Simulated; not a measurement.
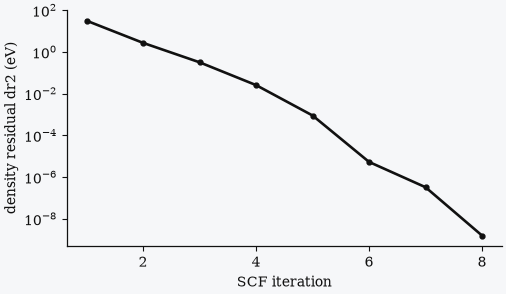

The plot shows the SCF iterations of a calculation: density residual dr2. The starting density is a sum of atomic densities corrected by a trained network.

ZnS (2 atoms in the cell), run with an electronic-structure code.

```
crystal:
  lattice:
    - [0.0, 1.43997227, 1.43997227]
    - [1.43997227, 0.0, 1.43997227]
    - [1.43997227, 1.43997227, 0.0]
  atoms:
    - { symbol: Zn, position: [0.0, 0.0, 0.0] }
    - { symbol: S, position: [0.75, 0.75, 0.75] }
basis:
  ecutwfc: 420
kpoints:
  mp_grid: { grid: [10, 10, 10] }
hamiltonian:
  xc: pbe
scf:
  occupations: { method: gaussian, width: 0.02 }
  max_iter: 100
output:
  forces: true
  eigenvalues: true
  stress: true
```

Run as:
```bash
dft run input.yaml --threads 4 --pin off --max-ram 8192MiB --backend cpu --events-out ev --progress --plain --runs-dir out
```

> How did this run end?

Converged, in 8 iterations. The residual falls at every step.

> Read the residual at the first and at the last step drawn.

It starts near 30 and ends near 2 × 10⁻⁹ eV.

> Is anything amiss with this input?

The input holds a fault (a lattice far too small). The SCF closed all the same, which doesn't make the results meaningful for the real system.

Cost: the run behind this (2 atoms in its input) needed 0.96 s on 4 threads of Intel Xeon at 2.7 GHz, with a peak memory of 0.29 GiB. The host was shared, and the program was a development build.
